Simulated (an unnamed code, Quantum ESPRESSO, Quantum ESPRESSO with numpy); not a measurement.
# Quantum ESPRESSO and the unnamed code on the carriers of MgO, part 3 of 4

How far can the band-edge numbers of MgO be trusted? Compute them twice, with different programs.

Quantum ESPRESSO 7.5 and the unnamed code; DFT PBEsol, scalar-relativistic, plane waves, PseudoDojo norm-conserving pseudopotentials.

So far. Step 4 (Effective masses, Quantum ESPRESSO): The refined gap is 3.305 eV, within a few meV of the value on the ground-state mesh. Step 5 (Transport from the interpolated bands, Quantum ESPRESSO): The thermal density-of-states mass of electrons, 0.35 mₑ, agrees with 0.35 mₑ from the curvature and the valley count.

## (6) Deformation potentials, Quantum ESPRESSO

Levels of different cells share no zero. Differences between bands need none; single edges are taken against the potential at the nuclei and a deep semicore band.

This step gave:

| Quantity | Value |
| --- | --- |
| modulus for uniform scaling (Voigt) | 130.9 GPa |
| conduction volume potential | -1.589 eV, from the deepest semicore band |
| valence volume potential | 3.47 eV, from the deepest semicore band |
| longitudinal constants | 182.2, 182.2, 259.1 GPa, along x, y and z of the run's Cartesian frame, ions relaxed |
| effective acoustic potentials | 1.51, 4.13 eV, electrons and holes, as the scattering model takes them: the volume part, with a shear part where a uniaxial potential or b and d were obtained; below cubic symmetry the r.m.s. over the strain directions that were run, each counted once |
| bulk modulus | 130.6 GPa |
| volume deformation potential of the gap | -5.059 eV, dE_gap/dlnV |
| pressure coefficient of the gap | 38.3 meV/GPa |

Central differences at +-0.01; hydro per unit volume strain; mean over a degenerate set; potential at the nuclei: smooth potential under a Gaussian of 0.2 Å, mean over atoms; neither reference gives absolute potentials. Deformation, by row:

```csv
strain,band,point,kx (Å⁻¹),ky (Å⁻¹),kz (Å⁻¹),"dE/d(strain), from the electrostatic potential at the nuclei (eV)",the same from the deepest semicore band (eV),lowest branch less the mean (eV),highest branch less the mean (eV)
hydro,conduction,Γ,0,0,0,-3.013,-1.589,-,-
hydro,valence,Γ,0,0,0,2.046,3.47,-,-
xx,conduction,Γ,0,0,0,-3.309,-1.847,-,-
xx,valence,Γ,0,0,0,1.127,2.589,-,-
zz,conduction,Γ,0,0,0,-2.417,-1.067,-,-
zz,valence,Γ,0,0,0,3.885,5.235,-,-
```

One per cent more volume, by uniform scaling, moves the gap of 3.31 eV by -51 meV.

## (7) Zone-centre phonons and dielectric response, Quantum ESPRESSO

Polar scattering is set by the two dielectric constants and the longitudinal optical modes, which linear response at the zone centre gives.

This step: DFT PBEsol, scalar-relativistic, plane waves, PseudoDojo norm-conserving pseudopotentials (Quantum ESPRESSO 7.5).

The input, ph.in:

```
phonons
&INPUTPH
  prefix = 'x'
  outdir = './tmp'
  fildyn = 'g.dyn'
  tr2_ph = 1.0d-16
  epsil  = .true.
/
0.000000000 0.000000000 0.000000000
```

The input, scf.in:

```
&CONTROL
  calculation = 'scf'
  prefix      = 'x'
  outdir      = './tmp'
  pseudo_dir  = './pseudo'
  tprnfor     = .true.
  tstress     = .true.
/
&SYSTEM
  ibrav       = 0
  nat         = 4
  ntyp        = 2
  ecutwfc     = 84.0
  occupations = 'fixed'
  nbnd        = 18
/
&ELECTRONS
  conv_thr         = 1.0d-12
  mixing_beta      = 0.7
  electron_maxstep = 100
/
ATOMIC_SPECIES
 Mg     24.3050  Mg.upf
 O      15.9990  O.upf
CELL_PARAMETERS angstrom
     3.492436128    0.000000000    0.000000000
    -1.746218064    3.024538408    0.000000000
     0.000000000    0.000000000    4.194192828
ATOMIC_POSITIONS crystal
 Mg     0.666666667   0.333333333   0.750000000
 Mg     0.333333333   0.666666667   0.250000000
 O      0.666666667   0.333333333   0.250000000
 O      0.333333333   0.666666667   0.750000000
K_POINTS automatic
 9 9 6 0 0 0
```

Started as:

```sh
> OMP_NUM_THREADS=1 mpirun -n 4 ph.x -nk 4 -in ph.in > ph.out
```

The log of the run:

```text
[banner, memory and clock lines left out]
Program PHONON v.7.5

     ./tmp/x.save/

     IMPORTANT: XC functional enforced from input :
     Exchange-correlation= PBESOL
                           (   1   4  10   8   0   0   0)
     Any further DFT definition will be discarded
     Please, verify this is what you really want

     G-vector sticks info

     Reading collected, re-writing distributed wavefunctions in ./tmp/

     Number and degeneracy of irreps per q-point
       N         xq(1)         xq(2)         xq(3)   N irreps
       1   0.000000000   0.000000000   0.000000000       8
        1   1   2   2   1   1   2   2

     Calculation of q =    0.0000000   0.0000000   0.0000000

     phonons

     bravais-lattice index     =            0
     lattice parameter (alat)  =       6.5997  a.u.
     unit-cell volume          =     298.9734 (a.u.)^3
     number of atoms/cell      =            4
     number of atomic types    =            2
     kinetic-energy cut-off    =      84.0000  Ry
     charge density cut-off    =     336.0000  Ry
     convergence threshold     =      1.0E-16
     beta                      =       0.7000
     number of iterations used =            4
     Exchange-correlation= PBESOL
                           (   1   4  10   8   0   0   0)

     celldm(1)=    6.59975  celldm(2)=    0.00000  celldm(3)=    0.00000
     celldm(4)=    0.00000  celldm(5)=    0.00000  celldm(6)=    0.00000

     crystal axes: (cart. coord. in units of alat)
               a(1) = (  1.0000  0.0000  0.0000 )
               a(2) = ( -0.5000  0.8660  0.0000 )
               a(3) = (  0.0000  0.0000  1.2009 )

     reciprocal axes: (cart. coord. in units 2 pi/alat)
               b(1) = (  1.0000  0.5774 -0.0000 )
               b(2) = (  0.0000  1.1547  0.0000 )
               b(3) = (  0.0000 -0.0000  0.8327 )

     Atoms inside the unit cell:

     Cartesian axes

     site n.  atom      mass           positions (alat units)
        1  Mg     24.3050   tau(    1) = (    0.50000    0.28868    0.90070  )
        2  Mg     24.3050   tau(    2) = (   -0.00000    0.57735    0.30023  )
        3  O      15.9990   tau(    3) = (    0.50000    0.28868    0.30023  )
        4  O      15.9990   tau(    4) = (   -0.00000    0.57735    0.90070  )

     Computing dynamical matrix for
                    q = (   0.0000000   0.0000000   0.0000000 )

     25 Sym.Ops. (with q -> -q+G )

     G cutoff =  370.7099  (  31061 G-vectors)     FFT grid: ( 40, 40, 48)
     number of k points=    48
                       cart. coord. in units 2pi/alat
        k(    1) = (   0.0000000   0.0000000   0.0000000), wk =   0.0041152
        k(    2) = (   0.0000000   0.0000000   0.1387806), wk =   0.0082305
        k(    3) = (   0.0000000   0.0000000   0.2775612), wk =   0.0082305
        k(    4) = (   0.0000000   0.0000000  -0.4163419), wk =   0.0041152
        k(    5) = (   0.0000000   0.1283001   0.0000000), wk =   0.0246914
        k(    6) = (   0.0000000   0.1283001   0.1387806), wk =   0.0493827
        k(    7) = (   0.0000000   0.1283001   0.2775612), wk =   0.0493827
        k(    8) = (   0.0000000   0.1283001  -0.4163419), wk =   0.0246914
        k(    9) = (   0.0000000   0.2566001   0.0000000), wk =   0.0246914
        k(   10) = (   0.0000000   0.2566001   0.1387806), wk =   0.0493827
        k(   11) = (   0.0000000   0.2566001   0.2775612), wk =   0.0493827
        k(   12) = (   0.0000000   0.2566001  -0.4163419), wk =   0.0246914
        k(   13) = (   0.0000000   0.3849002   0.0000000), wk =   0.0246914
        k(   14) = (   0.0000000   0.3849002   0.1387806), wk =   0.0493827
        k(   15) = (   0.0000000   0.3849002   0.2775612), wk =   0.0493827
        k(   16) = (   0.0000000   0.3849002  -0.4163419), wk =   0.0246914
[...]
k(   41) = (   0.2222222   0.5132002   0.0000000), wk =   0.0493827
        k(   42) = (   0.2222222   0.5132002   0.1387806), wk =   0.0987654
        k(   43) = (   0.2222222   0.5132002   0.2775612), wk =   0.0987654
        k(   44) = (   0.2222222   0.5132002  -0.4163419), wk =   0.0493827
        k(   45) = (   0.3333333   0.5773503   0.0000000), wk =   0.0082305
        k(   46) = (   0.3333333   0.5773503   0.1387806), wk =   0.0164609
        k(   47) = (   0.3333333   0.5773503   0.2775612), wk =   0.0164609
        k(   48) = (   0.3333333   0.5773503  -0.4163419), wk =   0.0082305

     PseudoPot. # 1 for Mg read from file:
     ./pseudo/Mg.upf
     Pseudo is Norm-conserving, Zval = 10.0
     Using radial grid of 1510 points,  4 beta functions with:
                l(1) =   0
                l(2) =   0
                l(3) =   1
                l(4) =   1

     PseudoPot. # 2 for O  read from file:
     ./pseudo/O.upf
     Pseudo is Norm-conserving + core correction, Zval =  6.0
     Using radial grid of  936 points,  5 beta functions with:
                l(1) =   0
                l(2) =   0
                l(3) =   1
                l(4) =   1
                l(5) =   2

     Mode symmetry, D_6h(6/mmm) point group:

     Electric field:
     Dielectric constant
     Born effective charges as d Force / d E

     Atomic displacements:
     There are    8 irreducible representations

     Representation     1      1 modes -  To be done

     Representation     2      1 modes -  To be done

     Representation     3      2 modes -  To be done

     Representation     4      2 modes -  To be done

     Representation     5      1 modes -  To be done

     Representation     6      1 modes -  To be done

     Representation     7      2 modes -  To be done

     Representation     8      2 modes -  To be done

     Alpha used in Ewald sum =   2.8000

     Electric Fields Calculation

      thresh= 1.000E-02 alpha_mix =  0.700 |ddv_scf|^2 =  2.263E-08

      thresh= 1.504E-05 alpha_mix =  0.700 |ddv_scf|^2 =  7.624E-10

      thresh= 2.761E-06 alpha_mix =  0.700 |ddv_scf|^2 =  5.421E-11

      thresh= 7.363E-07 alpha_mix =  0.700 |ddv_scf|^2 =  8.559E-13

      thresh= 9.251E-08 alpha_mix =  0.700 |ddv_scf|^2 =  2.487E-15

      thresh= 4.987E-09 alpha_mix =  0.700 |ddv_scf|^2 =  5.242E-17

     End of electric fields calculation

          Dielectric constant in cartesian axis

          (       3.035674228       0.000000000       0.000000000 )
          (       0.000000000       3.035674228       0.000000000 )
          (       0.000000000      -0.000000000       3.059977672 )

          Effective charges (d Force / dE) in cartesian axis without acoustic sum rule applied (asr)

           atom    1  Mg    Mean Z*:        1.85985
      Ex  (        1.78059       -0.00000        0.00000 )
      Ey  (        0.00000        1.78059        0.00000 )
[...]
Ex  (       -1.78023        0.00000        0.00000 )
      Ey  (        0.00000       -1.78023        0.00000 )
      Ez  (        0.00000       -0.00000       -2.01770 )

          Effective charges Sum: Mean:        0.00093
              0.00072        0.00000        0.00000
              0.00000        0.00072        0.00000
              0.00000        0.00000        0.00134

          Effective charges (d Force / dE) in cartesian axis with asr applied:
           atom    1  Mg    Mean Z*:        1.85962
      E*x (        1.78041       -0.00000       -0.00000 )
      E*y (       -0.00000        1.78041       -0.00000 )
      E*z (        0.00000       -0.00000        2.01803 )
           atom    2  Mg    Mean Z*:        1.85962
      E*x (        1.78041       -0.00000       -0.00000 )
      E*y (       -0.00000        1.78041       -0.00000 )
      E*z (        0.00000        0.00000        2.01803 )
           atom    3  O     Mean Z*:       -1.85962
      E*x (       -1.78041        0.00000        0.00000 )
      E*y (       -0.00000       -1.78041        0.00000 )
      E*z (       -0.00000        0.00000       -2.01803 )
           atom    4  O     Mean Z*:       -1.85962
      E*x (       -1.78041        0.00000        0.00000 )
      E*y (        0.00000       -1.78041        0.00000 )
      E*z (        0.00000       -0.00000       -2.01803 )

     Representation #   1 mode #   1

     Self-consistent Calculation

      thresh= 1.000E-02 alpha_mix =  0.700 |ddv_scf|^2 =  4.158E-05

      thresh= 6.448E-04 alpha_mix =  0.700 |ddv_scf|^2 =  5.262E-06

      thresh= 2.294E-04 alpha_mix =  0.700 |ddv_scf|^2 =  8.283E-09

      thresh= 9.101E-06 alpha_mix =  0.700 |ddv_scf|^2 =  2.374E-10

      thresh= 1.541E-06 alpha_mix =  0.700 |ddv_scf|^2 =  6.179E-12

      thresh= 2.486E-07 alpha_mix =  0.700 |ddv_scf|^2 =  1.115E-14

      thresh= 1.056E-08 alpha_mix =  0.700 |ddv_scf|^2 =  8.937E-16

      thresh= 2.989E-09 alpha_mix =  0.700 |ddv_scf|^2 =  3.914E-18

     End of self-consistent calculation

     Convergence has been achieved

     Representation #   2 mode #   2

     Self-consistent Calculation

      thresh= 1.000E-02 alpha_mix =  0.700 |ddv_scf|^2 =  1.609E-05

      thresh= 4.011E-04 alpha_mix =  0.700 |ddv_scf|^2 =  2.303E-06

[...]
End of self-consistent calculation

     Convergence has been achieved

     Representation #   3 modes #   3   4

     Self-consistent Calculation

[...]
End of self-consistent calculation

     Convergence has been achieved

     Representation #   4 modes #   5   6

     Self-consistent Calculation

[...]
End of self-consistent calculation

     Convergence has been achieved

     Representation #   5 mode #   7

     Self-consistent Calculation

[...]
End of self-consistent calculation

     Convergence has been achieved

     Representation #   6 mode #   8

     Self-consistent Calculation

[...]
End of self-consistent calculation

     Convergence has been achieved

     Representation #   7 modes #   9  10

     Self-consistent Calculation

[...]
thresh= 6.795E-09 alpha_mix =  0.700 |ddv_scf|^2 =  9.502E-17

     End of self-consistent calculation

     Convergence has been achieved

     Representation #   8 modes #  11  12

     Self-consistent Calculation

      thresh= 1.000E-02 alpha_mix =  0.700 |ddv_scf|^2 =  2.668E-06

      thresh= 1.633E-04 alpha_mix =  0.700 |ddv_scf|^2 =  1.201E-08

      thresh= 1.096E-05 alpha_mix =  0.700 |ddv_scf|^2 =  2.635E-10

      thresh= 1.623E-06 alpha_mix =  0.700 |ddv_scf|^2 =  1.663E-11

      thresh= 4.078E-07 alpha_mix =  0.700 |ddv_scf|^2 =  8.269E-14

      thresh= 2.876E-08 alpha_mix =  0.700 |ddv_scf|^2 =  4.510E-16

      thresh= 2.124E-09 alpha_mix =  0.700 |ddv_scf|^2 =  3.138E-17

     End of self-consistent calculation

     Convergence has been achieved

     Number of q in the star =    1
     List of q in the star:
          1   0.000000000   0.000000000   0.000000000

          Dielectric constant in cartesian axis

          (       3.035674228       0.000000000       0.000000000 )
          (       0.000000000       3.035674228       0.000000000 )
          (       0.000000000      -0.000000000       3.059977672 )

          Effective charges (d Force / dE) in cartesian axis without acoustic sum rule applied (asr)

           atom    1  Mg    Mean Z*:        1.85985
      Ex  (        1.78059       -0.00000        0.00000 )
      Ey  (        0.00000        1.78059        0.00000 )
      Ez  (        0.00000       -0.00000        2.01837 )
           atom    2  Mg    Mean Z*:        1.85985
      Ex  (        1.78059       -0.00000        0.00000 )
      Ey  (       -0.00000        1.78059        0.00000 )
      Ez  (        0.00000        0.00000        2.01837 )
           atom    3  O     Mean Z*:       -1.85939
      Ex  (       -1.78023        0.00000        0.00000 )
      Ey  (        0.00000       -1.78023        0.00000 )
      Ez  (       -0.00000        0.00000       -2.01770 )
           atom    4  O     Mean Z*:       -1.85939
      Ex  (       -1.78023        0.00000        0.00000 )
      Ey  (        0.00000       -1.78023        0.00000 )
      Ez  (        0.00000       -0.00000       -2.01770 )

          Effective charges Sum: Mean:        0.00093
              0.00072        0.00000        0.00000
              0.00000        0.00072        0.00000
              0.00000        0.00000        0.00134

          Effective charges (d Force / dE) in cartesian axis with asr applied:
           atom    1  Mg    Mean Z*:        1.85962
      E*x (        1.78041       -0.00000       -0.00000 )
      E*y (       -0.00000        1.78041       -0.00000 )
      E*z (        0.00000       -0.00000        2.01803 )
           atom    2  Mg    Mean Z*:        1.85962
      E*x (        1.78041       -0.00000       -0.00000 )
      E*y (       -0.00000        1.78041       -0.00000 )
      E*z (        0.00000        0.00000        2.01803 )
           atom    3  O     Mean Z*:       -1.85962
      E*x (       -1.78041        0.00000        0.00000 )
      E*y (       -0.00000       -1.78041        0.00000 )
      E*z (       -0.00000        0.00000       -2.01803 )
           atom    4  O     Mean Z*:       -1.85962
      E*x (       -1.78041        0.00000        0.00000 )
      E*y (        0.00000       -1.78041        0.00000 )
      E*z (        0.00000       -0.00000       -2.01803 )

     Diagonalizing the dynamical matrix

     q = (    0.000000000   0.000000000   0.000000000 )

 **************************************************************************
     freq (    1) =      -1.089461 [THz] =     -36.340513 [cm-1]
     freq (    2) =      -1.089461 [THz] =     -36.340512 [cm-1]
     freq (    3) =       1.468762 [THz] =      48.992631 [cm-1]
     freq (    4) =       8.574463 [THz] =     286.013307 [cm-1]
     freq (    5) =       8.574463 [THz] =     286.013307 [cm-1]
     freq (    6) =      11.219178 [THz] =     374.231507 [cm-1]
     freq (    7) =      12.293829 [THz] =     410.077979 [cm-1]
     freq (    8) =      14.708553 [THz] =     490.624518 [cm-1]
     freq (    9) =      14.708553 [THz] =     490.624518 [cm-1]
     freq (   10) =      14.967424 [THz] =     499.259532 [cm-1]
     freq (   11) =      14.967424 [THz] =     499.259533 [cm-1]
     freq (   12) =      15.982606 [THz] =     533.122358 [cm-1]
 **************************************************************************

     Mode symmetry, D_6h(6/mmm) point group:

     freq (   1-   2) =        -36.3  [cm-1]   --> E_1u            I
     freq (   3-   3) =         49.0  [cm-1]   --> A_2u            I
     freq (   4-   5) =        286.0  [cm-1]   --> E_2g            R
     freq (   6-   6) =        374.2  [cm-1]   --> A_2u            I
     freq (   7-   7) =        410.1  [cm-1]   --> B_1g
     freq (   8-   9) =        490.6  [cm-1]   --> E_1u            I
     freq (  10-  11) =        499.3  [cm-1]   --> E_2g            R
     freq (  12-  12) =        533.1  [cm-1]   --> B_1g
```

ε∞:

```
3.04 0.00 0.00
0.00 3.04 0.00
0.00 0.00 3.06
```

Born charge (rows field, columns displacement), before the sum rule (e), principal values of the symmetric part by kind of site:

```csv
atom,atoms with these values,low,middle,high,mean
Mg1,2,1.78,1.78,2.02,1.86
O3,2,-2.02,-1.78,-1.78,-1.86
```

In full for Mg1:

```
1.78 0.00 0.00
0.00 1.78 0.00
0.00 0.00 2.02
```

Normalised displacements of the dynamical-matrix file; no sum rule. The modes at Γ (shares of kinetic energy by element, %) (negative means imaginary):

```csv
mode,frequency (cm⁻¹),symmetry,Mg %,O %
1,-36.3,E_1u I,61,39
2,-36.3,E_1u I,61,39
3,49.0,A_2u I,60,40
4,286.0,E_2g R,74,26
5,286.0,E_2g R,74,26
6,374.2,A_2u I,40,60
7,410.1,B_1g,99,1
8,490.6,E_1u I,39,61
9,490.6,E_1u I,39,61
10,499.3,E_2g R,26,74
11,499.3,E_2g R,26,74
12,533.1,B_1g,1,99
```

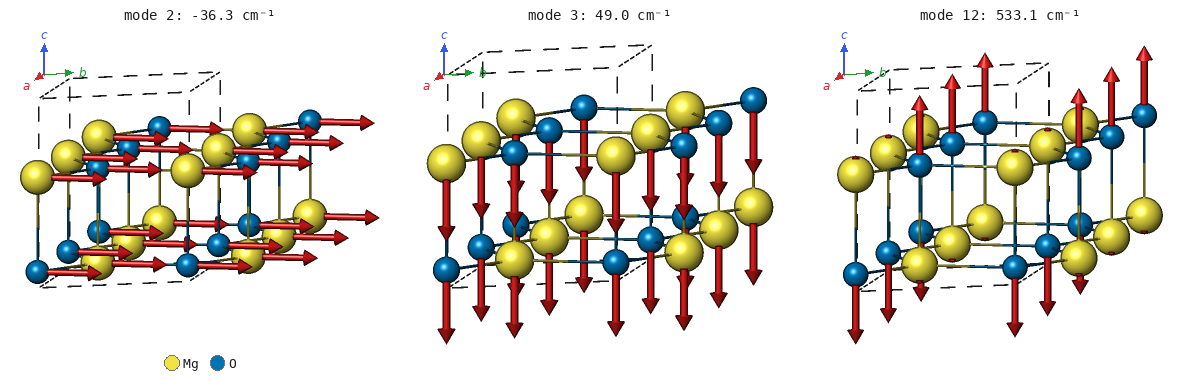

Displacement patterns of modes 2, 3 and 12 at Γ; arrows are exaggerated. 3×2×1 cells are drawn.

(Part 3 of 4 ends here.)

[Launcher and loader lines and one remark on files are left out of these logs.]

[Logs are printed without paths, hosts, clocks, repeated set-up lines and the standing remarks that a program may print on its own settings, such as how far it seeks lower states.]

[Hosts, paths, dates, database ids (printed as entryN), source tags and the programs' standing remarks are cut or masked in the printed files.]
